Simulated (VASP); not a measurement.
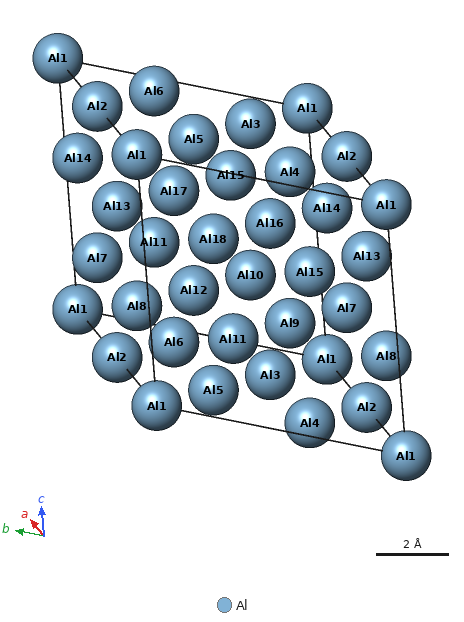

Figure 1. The input geometry (spheres-only view of the reduced cell, seen at an oblique angle; atoms are numbered from 1 in the order of the input).

Single-point calculation, with input and output: Al (part 1 of 2)

Al (Fm-3m, 18 atoms in the cell), computed with Kohn-Sham DFT of a periodic cell, LDA, VASP PAW LDA potentials, recommended, no spin polarisation (VASP 6.6.1).

The structure derives from an entry of the Crystallography Open Database. It belongs to a series of runs on one base structure; here: grid = ENCUT=300 dk=0.35 cell=3x3x2 ISMEAR=1 SIGMA=0.1 LREAL=Auto EDIFF=1e-06.

**OSZICAR**
```
N       E                     dE             d eps       ncg     rms          rms(c)
DAV:   1     0.226500360906E+02    0.22650E+02   -0.13136E+04  1232   0.625E+02
DAV:   2    -0.712998126098E+02   -0.93950E+02   -0.88505E+02  1464   0.104E+02
DAV:   3    -0.755544333651E+02   -0.42546E+01   -0.40978E+01  1568   0.184E+01
DAV:   4    -0.756026788731E+02   -0.48246E-01   -0.47972E-01  1456   0.214E+00
DAV:   5    -0.756030692863E+02   -0.39041E-03   -0.39029E-03  1444   0.198E-01    0.589E+00
RMM:   6    -0.752887083546E+02    0.31436E+00   -0.41919E-02  1246   0.652E-01    0.338E+00
RMM:   7    -0.750870561226E+02    0.20165E+00   -0.98872E-02  1297   0.986E-01    0.458E-01
RMM:   8    -0.750856531508E+02    0.14030E-02   -0.53813E-03  1344   0.282E-01    0.105E-01
RMM:   9    -0.750857136455E+02   -0.60495E-04   -0.61882E-04  1400   0.123E-01    0.464E-02
RMM:  10    -0.750857232669E+02   -0.96214E-05   -0.98462E-05  1402   0.352E-02    0.111E-01
RMM:  11    -0.750857164900E+02    0.67769E-05   -0.13700E-05  1422   0.181E-02    0.370E-02
RMM:  12    -0.750857167294E+02   -0.23943E-06   -0.24126E-06  1072   0.635E-03
   1 F= -.75085717E+02 E0= -.75087088E+02  d E =0.411461E-02
```

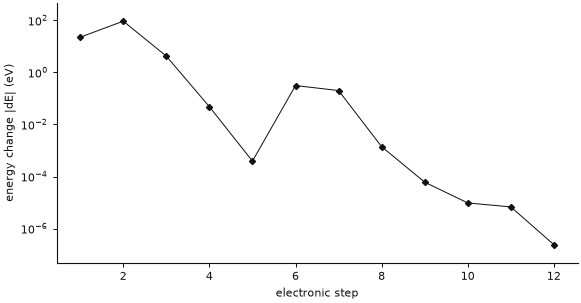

Figure 2. Convergence of the self-consistent field: energy change |dE| against the electronic step. It takes 12 electronic steps. The density is held fixed in the first few steps, and dE rises again when its update begins.

**Parts of OUTCAR**
```
PREC = Accurate
   ENCUT = 300
   EDIFF = 1E-6
   ISMEAR = 1
   LREAL = Auto
   LASPH = T
   NELM = 120
   ISIF = 2

 Found     14 irreducible k-points:

 Following reciprocal coordinates:
            Coordinates               Weight
  0.000000  0.000000  0.000000      1.000000
  0.333333  0.000000  0.000000      4.000000
  0.333333  0.333333  0.000000      2.000000
 -0.333333  0.333333  0.000000      2.000000
  0.000000  0.000000  0.250000      2.000000
  0.333333  0.000000  0.250000      4.000000
   k-points           NKPTS =     14   k-points in BZ     NKDIM =     14   number of bands    NBANDS=     44
   number of dos      NEDOS =    301   number of ions     NIONS =     18
   total plane-waves  NPLWV =  80000
   dimension x,y,z NGX =    50 NGY =   50 NGZ =   32
   dimension x,y,z NGXF=   100 NGYF=  100 NGZF=   64
   ions per type =              18
   NGX,Y,Z   is equivalent  to a cutoff of   9.68,  9.68,  9.29 a.u.
   NGXF,Y,Z  is equivalent  to a cutoff of  19.35, 19.35, 18.58 a.u.
 SYSTEM =  unknown system
   PREC   = accura    normal or accurate (medium, high low for compatibility)
   ISTART =      0    job   : 0-new  1-cont  2-samecut
   ICHARG =      2    charge: 1-file 2-atom 10-const
   ISPIN  =      1    spin polarized calculation?
   LNONCOLLINEAR =      F non collinear calculations
   LSORBIT =      F    spin-orbit coupling
   LASPH  =      T    aspherical Exc in radial PAW
   ENCUT  =  300.0 eV  22.05 Ry    4.70 a.u.  12.13 12.13  8.09*2*pi/ulx,y,z
   NELM   =    120;   NELMIN=  2; NELMDL= -5     # of ELM steps
   EDIFF  = 0.1E-05   stopping-criterion for ELM
   LREAL  =      T    real-space projection
   EDIFFG = 0.1E-04   stopping-criterion for IOM
   NSW    =      0    number of steps for IOM
   IBRION =     -1    ionic relax: 0-MD 1-quasi-New 2-CG
   NFREE  =      0    steps in history (QN), initial steepest desc. (CG)
   ISIF   =      2    stress and relaxation
   ISYM   =      2    0-nonsym 1-usesym 2-fastsym
   POTIM  = 0.5000    time-step for ionic-motion
   TEBEG  =    0.0;   TEEND  =   0.0 temperature during run
   PSTRESS=    0.0 pullay stress
   NELECT =      54.0000    total number of electrons
   NUPDOWN=      -1.0000    fix difference up-down
   EMIN   =  10.00;   EMAX   =-10.00  energy-range for DOS
   EFERMI =   0.00;   METHOD = LEGACY
   ISMEAR =     1;   SIGMA  =   0.10  broadening in eV -4-tet -1-fermi 0-gaus
   EFERMI_NEDOS =   21; number of points for ismear=-14 and -15
   IALGO  =     68    algorithm
   IMIX   =      4    mixing-type and parameters
     AMIX     =   0.40;   BMIX     =  1.00
     AMIX_MAG =   1.60;   BMIX_MAG =  1.00
  volume/ion in A,a.u.               =      16.60       112.04
  Fermi-wavevector in a.u.,A,eV,Ry     =   0.925526  1.748991 11.654733  0.856599
  Thomas-Fermi vector in A             =   2.051390
   LORBIT       =      0    0 simple, 1 ext, 2 COOP (PROOUT), +10 PAW based schemes
   GGA     = CA    functional components
   LHFCALC =     F    Hartree Fock is set to
   AEXX    =    0.0000 exact exchange contribution
   IVDW    =     0    specifies the selected vdW correction
   LEPSILON=     F    determine dielectric tensor
   LRPA    =     F    only Hartree local field effects (RPA)
 non-spin polarized calculation
 RMM-DIIS sequential band-by-band and
 Methfessel and Paxton  Order N= 1 SIGMA  =   0.10
  energy-cutoff  :      300.00
  volume of cell :      298.85
 maximum number of plane-waves:      3544
 NGX is ok and might be reduce to    50
   NGX = 25   NGY = 25   NGZ = 17

 number of electron      53.9999999 magnetization

 Free energy of the ion-electron system (eV)
  ---------------------------------------------------
  ext. energy  EPLUGINS =         0.00000000
  ---------------------------------------------------
  free energy    TOTEN  =       -75.08571673 eV

  energy without entropy =      -75.08983134  energy(sigma->0) =      -75.08708827

 E-fermi :   7.6841     XC(G=0): -10.3209     alpha+bet :-14.7099

 val. band max:        7.6629301331   @ k =  -0.3333   0.3333   0.2500
 cond. band min:       7.7076638201   @ k =  -0.3333   0.3333   0.2500
 fundamental gap:      0.0447336870
 Fermi energy:         7.6840847764

 k-point     1 :       0.0000    0.0000    0.0000
  band No.  band energies     occupation
      1      -3.3302      2.00000
      2      -0.3595      2.00000
      3      -0.3595      2.00000
      4      -0.3595      2.00000
      5      -0.3595      2.00000
      6       0.6153      2.00000
      7       0.6153      2.00000
      8       1.3451      2.00000
      9       1.3452      2.00000
     10       3.2039      2.00000
     11       3.2480      2.00000
     12       3.2480      2.00000
     13       3.2480      2.00000
     14       3.2480      2.00000
     15       3.3434      2.00000
     16       4.4517      2.00000
     17       4.4517      2.00000
     18       5.0463      2.00000
     19       5.0463      2.00000
     20       5.2486      2.00000
     21       5.2486      2.00000
     22       6.6797      2.00000
     23       6.6797      2.00000
     24       7.0305      2.00000
     25       7.0305      2.00000
     26       8.0813     -0.00000
     27       8.0813     -0.00000
     28       8.2188     -0.00000
     29       8.2188     -0.00000
     30       8.2188     -0.00000
     31       8.2188     -0.00000
     32       8.7818     -0.00000
     33       8.7818     -0.00000
     34       8.7818     -0.00000
     35       8.7818     -0.00000
     36       9.1843     -0.00000
     37       9.1843     -0.00000
     38       9.1844     -0.00000
     39       9.1844     -0.00000

 k-point     2 :       0.3333    0.0000    0.0000
  band No.  band energies     occupation
      1      -2.9970      2.00000
      2      -2.0022      2.00000
      3      -0.6867      2.00000
      4      -0.3597      2.00000
      5       0.6172      2.00000
      6       1.3444      2.00000
      7       1.9093      2.00000
      8       1.9846      2.00000
      9       1.9885      2.00000
     10       2.2206      2.00000
     11       2.2294      2.00000
     12       2.6253      2.00000
     13       2.6292      2.00000
     14       3.2628      2.00000
     15       4.4076      2.00000
     16       4.4118      2.00000
     17       4.5456      2.00000
     18       4.7831      2.00000
     19       5.0333      2.00000
     20       5.1721      2.00000
     21       5.6526      2.00000
     22       5.8002      2.00000
     23       6.4206      2.00000
     24       6.7027      2.00000
     25       6.9186      2.00000
     26       7.2450      2.00000
     27       7.2795      2.00000
     28       7.3265      2.00001
     29       7.4799      2.01392
     30       7.9950     -0.00010
     31       8.4610     -0.00000
     32       8.7503     -0.00000
     33       8.7645     -0.00000
     34       9.3594     -0.00000
     35       9.7420      0.00000
     36       9.9046      0.00000
     37       9.9253      0.00000
     38      10.6006      0.00000
     39      10.9231      0.00000

 k-point     3 :       0.3333    0.3333    0.0000
  band No.  band energies     occupation
      1      -2.8860      2.00000
      2      -1.5622      2.00000
      3      -1.2333      2.00000
      4      -1.2333      2.00000
      5       1.1298      2.00000
      6       1.3719      2.00000
      7       1.3719      2.00000
      8       1.7750      2.00000
      9       2.4170      2.00000
     10       3.0359      2.00000
     11       3.0359      2.00000
     12       3.5683      2.00000
     13       3.6707      2.00000
     14       3.6707      2.00000
     15       3.9145      2.00000
     16       3.9145      2.00000
     17       4.3011      2.00000
     18       4.3011      2.00000
     19       4.3351      2.00000
     20       4.8891      2.00000
     21       4.8891      2.00000
     22       5.5921      2.00000
     23       6.1422      2.00000
     24       6.1422      2.00000
     25       6.1962      2.00000
     26       6.1962      2.00000
     27       7.4301      2.00193
     28       7.4301      2.00193
     29       7.5856      2.04700
     30       8.5460     -0.00000
     31       8.8740     -0.00000
     32       8.8740     -0.00000
     33       9.5263     -0.00000
     34       9.5263     -0.00000
     35      10.1276      0.00000
     36      10.1276      0.00000
     37      10.3874      0.00000
     38      10.3874      0.00000
     39      10.9003      0.00000

 k-point     4 :      -0.3333    0.3333    0.0000
  band No.  band energies     occupation
      1      -2.4434      2.00000
      2      -2.1123      2.00000
      3      -2.1123      2.00000
      4       0.1841      2.00000
      5       1.4775      2.00000
      6       1.4775      2.00000
      7       1.5593      2.00000
      8       1.5593      2.00000
      9       2.1985      2.00000
     10       2.1985      2.00000
     11       3.0802      2.00000
     12       3.0802      2.00000
     13       3.4112      2.00000
     14       3.5581      2.00000
     15       4.0246      2.00000
     16       4.0462      2.00000
     17       4.0462      2.00000
     18       4.2058      2.00000
     19       4.6193      2.00000
     20       4.6193      2.00000
     21       5.0496      2.00000
     22       6.3309      2.00000
     23       6.4111      2.00000
     24       6.5457      2.00000
     25       6.9131      2.00000
     26       6.9131      2.00000
     27       7.2368      2.00000
     28       7.2368      2.00000
     29       7.8502     -0.04053
     30       7.8502     -0.04052
     31       8.0924     -0.00000
     32       8.0924     -0.00000
     33       8.5524     -0.00000
     34       9.1491     -0.00000
     35       9.9491      0.00000
     36      10.1704      0.00000
     37      10.1787      0.00000
     38      10.1787      0.00000
     39      11.3852      0.00000
```

Launch command: `mpirun -np 1 vasp_std > vasp.out`.
